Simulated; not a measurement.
## Run report: Ti, geometry relaxation

- system: Ti (4 atoms in the cell)
- method: DFT PBEsol, scalar-relativistic, plane waves, PAW, no spin polarisation

The structure derives from an entry of the Crystallography Open Database. It belongs to a series of runs on one base structure; here: 0 of 4 Ti sites taken by Si, cell and atoms relaxed. Figures and captions count atoms from 1; the log counts them from 0 in places.

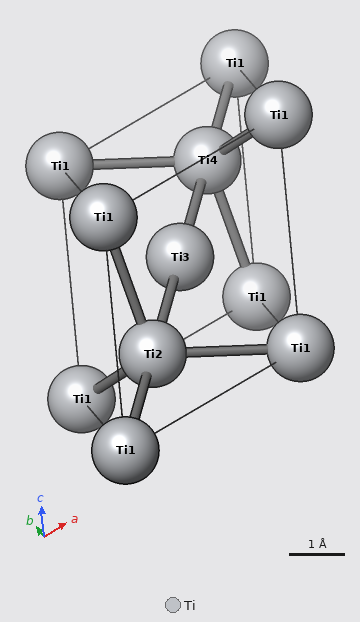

Fig. 1: The input geometry (ball-and-stick view of the cell of the calculation, seen slightly off an axis; atoms are numbered from 1 in the order of the input).

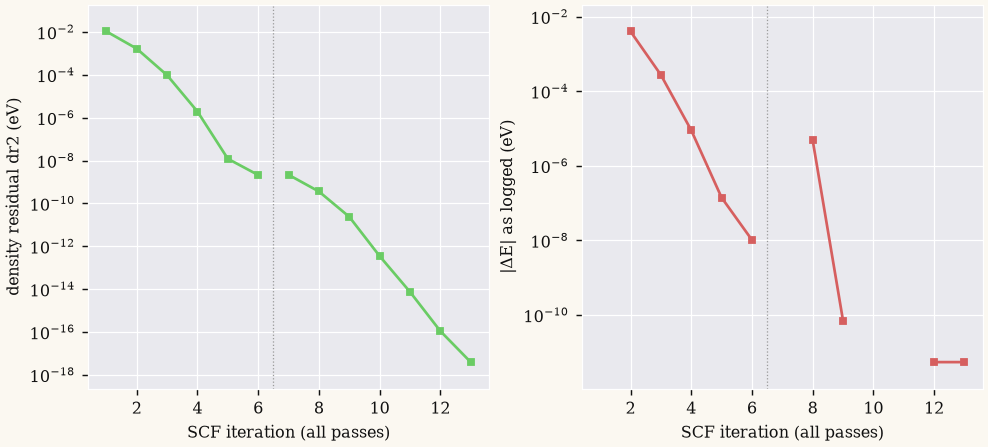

Fig. 2: Convergence of the self-consistent field: density residual dr2 and size of the energy change against the SCF iteration. The dotted lines part the SCF passes of the relaxation: geometry steps, rejected trials and re-solves on a re-selected basis. The passes take 6 and 7 iterations.

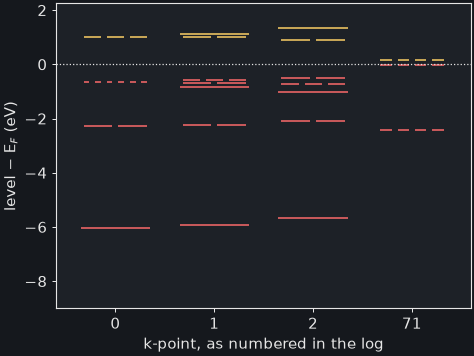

Fig. 3: Kohn–Sham levels near the Fermi level (dotted) at the few k-points that the log prints; levels within 0.02 eV of each other stand side by side. The system is metallic on the full mesh.

The input that produced these results follows, with the program's output.

### Input
```yaml
crystal:
  lattice:
    - [0.0, -3.2102321256, 3.2102321256]
    - [3.2102321256, -3.2102321256, 0.0]
    - [3.2102321256, 0.0, 3.2102321256]
  atoms:
    - { symbol: Ti, position: [0.0, 0.0, 0.0] }
    - { symbol: Ti, position: [0.25, 0.25, 0.25] }
    - { symbol: Ti, position: [0.5, 0.5, 0.5] }
    - { symbol: Ti, position: [0.75, 0.75, 0.75] }
basis:
  ecutwfc: 420
kpoints:
  mp_grid: { grid: [12, 12, 12] }
hamiltonian:
  xc: pbesol
scf:
  occupations: { method: gaussian, width: 0.1 }
output:
  forces: true
  stress: true
  eigenvalues: true
relax:
  adjacent_minimum: "off"
  f_tol: 0.015
  max_steps: 60
  cell: { stress_tol: 0.15 }
```

Run as:
```bash
dft run input.yaml --threads 1 --pin off --max-ram 2560MiB --backend cpu --events-out ev --progress --plain --runs-dir out
```

### Output
```
Engine: dft, aarch64-unknown-linux-gnu
Pseudopotentials: kind: paw
Pseudopotential: Ti, paw, valence charge 12, recommended cutoff 420 eV (normal), Ti.paw
Functional definition: PBEsol
  exchange = pbesol_x
  correlation = pbesol_c
Crystal: 4 atoms, lattice volume = 66.167 Å³
Basis set: ecut = 420 eV, 1291 PW (Γ), exchange–correlation on 64×64×64 points (8 copies of the dense FFT grid, shifted against one another)
Bands: 29, of which v1, the nominal top of the filled ones, is band 24 counted from 1 (23 counted from 0)
Symmetry: 192 space group operations
Space group: Im-3m (ITA 229), of the structure as read, at distance tolerance 4.0e-5 Å
k-points: 72 of 1728
Non-local potential: Ti, projectors of the file, l = 0: 3, l = 1: 2, l = 2: 3, l = 3: 1
PAW form: soft (Blöchl's): semilocal exchange-correlation on the pseudo side does not see the compensation charge
PAW frozen core: Ti, regenerated for the run's functional, and the local potential with it (the file was generated under x = pbe(κ = 0.804, μ = 0.2195149727645171), c = pbe(β = 0.06672455060314922))
PAW one-centre angular grid: Ti, 590 points (default); XC on 64 Gauss nodes
Initial density: superposition of atomic densities (neutral atoms: chi_scale 0, normalization atom), corrected by the library's trained network
Initial wavefunctions: pseudopotential atomic-orbital guess
Functional: x = pbesol(κ = 0.804, μ = 0.12345679012345678), c = pbesol(β = 0.046)
SCF iter   1: F=—  HF=-9895.196921 eV  |F-HF|=—  |Δ(HF+E_count)|=         —  Δρ=5.27e-3  dr2=1.07e-2  ethr=1.77e-3  ⟨swp⟩=4.2  Hψ=7972  notcnv=0
preconditioner: auto → Kerker (q_TF=auto, 2.586 Å⁻¹)  [metal: Δε(μ)=0.008 eV  Ē_g=2.358 eV  σ=0.100 eV  W_gap=0.04  n_scr=14 (ndim 8)  ℏωp=18.3 eV  f_vac=0.000  D(μ)=8.35/eV (n_scr^D=112)]
SCF iter   2: F=—  HF=-9895.192891 eV  |F-HF|=—  |Δ(HF+E_count)|=   4.03e-3  Δρ=2.20e-3  dr2=1.68e-3  ethr=2.24e-5  ⟨swp⟩=3.0  Hψ=4375  notcnv=0
SCF iter   3: F=—  HF=-9895.192616 eV  |F-HF|=—  |Δ(HF+E_count)|=   2.75e-4  Δρ=5.11e-4  dr2=9.67e-5  ethr=3.49e-6  ⟨swp⟩=3.0  Hψ=3998  notcnv=0
SCF iter   4: F=—  HF=-9895.192607 eV  |F-HF|=—  |Δ(HF+E_count)|=   9.01e-6  Δρ=5.97e-5  dr2=1.95e-6  ethr=2.01e-7  ⟨swp⟩=1.0  Hψ=2076  notcnv=0
iter 5 did not close the SCF: its close was put off for the readings that it lacked (scf_convergence_deferred on its scf_iter line)
SCF iter   5: F=-9895.192607 eV  HF=-9895.192607 eV  |F-HF|=5.87e-9  |Δ(HF+E_count)|=   1.41e-7  Δρ=5.66e-6  dr2=1.22e-8  ethr=4.07e-9  ⟨swp⟩=2.0  Hψ=2599  notcnv=0
SCF iter   6: F=-9895.192607 eV  HF=-9895.192607 eV  |F-HF|=1.72e-9  |Δ(HF+E_count)|=   1.03e-8  Δρ=1.88e-6  dr2=2.13e-9  ethr=2.53e-11  ⟨swp⟩=2.5  Hψ=7476  notcnv=0
SCF 1 converged in 6 iterations: F = -9895.192607 eV  dr2 = 2.13e-9
  greatest PAW one-centre occupation: 0.999 electrons in one spin orbital (limit 2), on the Ti atom at site 3 (counted from 0), in its partial waves of l = 0
relax step   1: F+E_penalty+E_count = -9895.19260679 eV  Δ(F+E_penalty+E_count) = +0.000e0 eV  max|allowed force component| = 2.550e-27 eV/Å  Δτ_max = 0.0000 Å  P = -0.103 GPa  Ω = 66.167 Å³  (6 SCF iters, dr2 threshold 1.00e-7 eV, accepted)
Initial density: handed on by an earlier stage of this run
Initial wavefunctions: pseudopotential atomic-orbital guess (no wavefunctions were taken with the density)
iter 1 solved again at ethr=1.66e-8 eV; its pass at ethr=3.10e-3 eV (dr2=7.95e-6 eV) is discarded
SCF iter   1: F=—  HF=-9895.192602 eV  |F-HF|=—  |Δ(HF+E_count)|=         —  Δρ=1.94e-6  dr2=2.18e-9  ethr=1.66e-8  ⟨swp⟩=2.9  Hψ=12727  notcnv=0
preconditioner: auto → Kerker (q_TF=auto, 2.586 Å⁻¹)  [metal: Δε(μ)=0.010 eV  Ē_g=2.345 eV  σ=0.100 eV  W_gap=0.06  n_scr=14 (ndim 8)  ℏωp=18.3 eV  f_vac=0.000  D(μ)=8.33/eV (n_scr^D=112)]
SCF iter   2: F=—  HF=-9895.192607 eV  |F-HF|=—  |Δ(HF+E_count)|=   4.88e-6  Δρ=7.71e-7  dr2=3.63e-10  ethr=4.55e-12  ⟨swp⟩=2.2  Hψ=3900  notcnv=0
iter 3 did not close the SCF: its close was put off for the readings that it lacked (scf_convergence_deferred on its scf_iter line)
SCF iter   3: F=-9895.192607 eV  HF=-9895.192607 eV  |F-HF|=5.46e-12  |Δ(HF+E_count)|=  7.09e-11  Δρ=2.19e-7  dr2=2.39e-11  ethr=1.00e-12  ⟨swp⟩=2.0  Hψ=2581  notcnv=0
iter 4 did not close the SCF: its close was put off for the readings that it lacked (scf_convergence_deferred on its scf_iter line)
SCF iter   4: F=-9895.192607 eV  HF=-9895.192607 eV  |F-HF|=0.00e0  |Δ(HF+E_count)|=    0.00e0  Δρ=3.55e-8  dr2=3.51e-13  ethr=1.00e-12  ⟨swp⟩=1.0  Hψ=2088  notcnv=0
iter 5 did not close the SCF: its close was put off for the readings that it lacked (scf_convergence_deferred on its scf_iter line)
SCF iter   5: F=-9895.192607 eV  HF=-9895.192607 eV  |F-HF|=1.82e-12  |Δ(HF+E_count)|=    0.00e0  Δρ=4.64e-9  dr2=7.51e-15  ethr=1.00e-12  ⟨swp⟩=1.0  Hψ=2088  notcnv=0
iter 6 did not close the SCF: its close was put off for the readings that it lacked (scf_convergence_deferred on its scf_iter line)
SCF iter   6: F=-9895.192607 eV  HF=-9895.192607 eV  |F-HF|=3.64e-12  |Δ(HF+E_count)|=  5.46e-12  Δρ=6.69e-10  dr2=1.11e-16  ethr=1.00e-12  ⟨swp⟩=1.0  Hψ=2088  notcnv=0
SCF iter   7: F=-9895.192607 eV  HF=-9895.192607 eV  |F-HF|=1.82e-12  |Δ(HF+E_count)|=  5.46e-12  Δρ=9.73e-11  dr2=3.95e-18  ethr=1.00e-12  ⟨swp⟩=1.0  Hψ=4464  notcnv=0
SCF 2 converged in 7 iterations: F = -9895.192607 eV  dr2 = 3.95e-18
relax step   2: F+E_penalty+E_count = -9895.19260679 eV  Δ(F+E_penalty+E_count) = -1.115e-9 eV  max|allowed force component| = 8.789e-29 eV/Å  Δτ_max = 0.0000 Å  P = -0.103 GPa  Ω = 66.167 Å³  stress off target by 1.03e-1 GPa  SCF on the basis re-selected at this cell (its energy is not comparable with the rows above)  (7 SCF iters)
basis re-selected at this cell: Δ(F+E_penalty+E_count) = -1.115e-9 eV, ΔP = -0.000 GPa vs the last step (what re-selecting the basis moved, of the pressure what is left beyond the Pulay correction that the steps carried, after the strain that the cell walked since its last selection, with what the two solves' SCF thresholds leave and, on support functions, any second-order correction that the steps lacked; it is no measure of the basis error at this ecutwfc). This SCF's stress stands 1.03e-1 GPa from its target on what of the cell is left free (relax.cell.stress_tol is 1.50e-1 GPa) and its largest allowed force component is 8.79e-29 eV/Å (relax.f_tol is 1.50e-2 eV/Å): within both
SCF converged after 7 iterations
Free energy (F): -9895.192607 eV
Harris-Foulkes:  -9895.192607 eV  (|F-HF|=1.82e-12)
Internal energy: -9895.150944 eV  (E = F + TS)
E sigma→0 (E₀):  -9895.171775 eV
Entropy (-TS):   -0.041663 eV (-10.416 meV/atom)
Fermi energy:    13.773353 eV
--- Per-component energies (eV) ---
  E_band       = -587.872720
  E_kinetic    = 1094.659222
  E_local      = -3148.193018  (includes V_loc(G=0)·N_el)
  E_nonlocal   = 39.273289
  E_hartree    = 1299.137672
  E_xc         = -387.923314
  E_vxc        = -487.535224  (∫ρ·V_xc dr)
  E_paw        = -4091.364962  (= ΣΔE_a)
  E_vpaw       = -684.352812  (= ΣTr[D̂ρ^β])
  E_aug_tail   = 0.000478  (compensation charges beyond the density's cutoff)
  E_ewald      = -4701.297849
  E_core_change = 0.557537  (= ΣΔE_core)
  E_smearing   = -0.041663  (= −TS)
  E_closure    = -0.000000  (closes the sum)
  Σ components = -9895.192607   (vs F -9895.192607, Δ=0.00e0)
--- Forces (eV/Å), atoms counted from 1 ---
  atom   1  Ti    -0.00000000     0.00000000    -0.00000000
  atom   2  Ti    -0.00000000     0.00000000    -0.00000000
  atom   3  Ti    -0.00000000     0.00000000    -0.00000000
  atom   4  Ti    -0.00000000     0.00000000     0.00000000
  max |Σ_I F_I| component: 5.00e-28 eV/Å
--- Stress (GPa, compression-positive) ---
       -0.103182      -0.000000       0.000000
       -0.000000      -0.103182      -0.000000
        0.000000      -0.000000      -0.103182
  P = ⅓ Tr σ = -0.1032 GPa (-1.032 kbar)
--- Band table (eV; the first three rows and the last of 72) ---
  k-point 0: bands = ["-42.3849", "-42.2071", "-42.2071", "-42.1062", "-18.8370", "-18.8370", "-18.8370", "-18.6883", "-18.6883", "-18.6883", "-18.6883", "-18.6883", "-18.6883", "-18.2901", "-18.2901", "-18.2901", "7.7419", "11.4918", "11.4918", "13.1412", "13.1412", "13.1412", "13.1412", "13.1412", "13.1412", "14.8033", "14.8033", "14.8033", "16.6916"]
  k-point 1: bands = ["-42.3807", "-42.2081", "-42.2075", "-42.1091", "-18.8389", "-18.8389", "-18.8191", "-18.7875", "-18.7379", "-18.7379", "-18.6343", "-18.6343", "-18.5840", "-18.3136", "-18.2924", "-18.2924", "7.8355", "11.5434", "11.5434", "12.9565", "13.0815", "13.0815", "13.2059", "13.2170", "13.2170", "14.7691", "14.7691", "14.8849", "16.6663"]
  k-point 2: bands = ["-42.3687", "-42.2121", "-42.2073", "-42.1175", "-18.8668", "-18.8443", "-18.8443", "-18.7809", "-18.7809", "-18.7683", "-18.5787", "-18.5787", "-18.4906", "-18.3803", "-18.2995", "-18.2995", "8.1105", "11.6935", "11.6935", "12.7694", "13.0528", "13.0620", "13.0620", "13.2800", "13.2800", "14.6606", "14.6606", "15.1276", "16.6110"]
  k-point 71: bands = ["-42.2268", "-42.2268", "-42.2268", "-42.2268", "-18.9509", "-18.9509", "-18.9509", "-18.9509", "-18.5477", "-18.5477", "-18.5477", "-18.5477", "-18.3804", "-18.3804", "-18.3804", "-18.3804", "11.3430", "11.3430", "11.3430", "11.3430", "13.7674", "13.7674", "13.7674", "13.7674", "13.9467", "13.9467", "13.9467", "13.9467", "16.0721"]
--- Relaxed structure (1 steps of the walk, 1 accepted, 1 SCFs on fresh bases) ---
  F+E_penalty+E_count = -9895.19260679 eV   max|allowed force component| = 8.789e-29 eV/Å   (the final SCF, on the basis selected at the relaxed cell)
  cell:  # Å, volume = 66.1667 Å³
    - [0.0, -3.2102321256, 3.2102321256]
    - [3.2102321256, -3.2102321256, 0.0]
    - [3.2102321256, 0.0, 3.2102321256]
  atoms:
    - { symbol: Ti, position: [0.0, 0.0, 0.0] }
    - { symbol: Ti, position: [0.25000000000000006, 0.25000000000000006, 0.25000000000000006] }
    - { symbol: Ti, position: [0.5000000000000001, 0.5000000000000001, 0.5000000000000001] }
    - { symbol: Ti, position: [0.75, 0.75, 0.75] }
```

### Trajectory as extended XYZ (Å, eV, eV/Å), 2 frames, from step=1 to step=2
```
4
Lattice="0.0000 -3.2102 3.2102 3.2102 -3.2102 0.0000 3.2102 0.0000 3.2102" Properties=species:S:1:pos:R:3:forces:R:3 step=1 energy=-9895.19261 pressure_GPa=-0.10
Ti    0.0000    0.0000    0.0000    0.0000   0.0000   0.0000
Ti    1.6051   -1.6051    1.6051    0.0000   0.0000   0.0000
Ti    3.2102   -3.2102    3.2102    0.0000   0.0000   0.0000
Ti    4.8153   -4.8153    4.8153    0.0000   0.0000   0.0000
4
Lattice="0.0000 -3.2102 3.2102 3.2102 -3.2102 0.0000 3.2102 0.0000 3.2102" Properties=species:S:1:pos:R:3:forces:R:3 step=2 energy=-9895.19261 pressure_GPa=-0.10
Ti    0.0000    0.0000    0.0000    0.0000   0.0000   0.0000
Ti    1.6051   -1.6051    1.6051    0.0000   0.0000   0.0000
Ti    3.2102   -3.2102    3.2102    0.0000   0.0000   0.0000
Ti    4.8153   -4.8153    4.8153    0.0000   0.0000   0.0000
```

### Key numbers

```json
{"quantity": "outcome", "value": "converged"}
{"quantity": "space group (tolerance 0.01 Å)", "value": "Im-3m (229)"}
{"quantity": "electrons treated", "value": "48"}
{"quantity": "free energy", "value": "−9895.1926 eV"}
{"quantity": "Fermi energy", "value": "13.773 eV"}
{"quantity": "gap on the k-point mesh", "value": "none (metallic)"}
{"quantity": "pressure", "value": "−0.10 GPa"}
{"quantity": "final volume", "value": "66.17 Å³"}
{"quantity": "largest force (length of the vector) at the end", "value": "under 0.001 eV/Å"}
{"quantity": "final cell", "value": "a = 4.540 Å, b = 4.540 Å, c = 4.540 Å, α = 60.00°, β = 60.00°, γ = 60.00°"}
{"quantity": "hardware", "value": "1 thread of Arm Neoverse N1, 24 GiB of memory available, shared host"}
{"quantity": "wall time", "value": "28 s"}
{"quantity": "peak memory", "value": "0.4 GiB"}
```
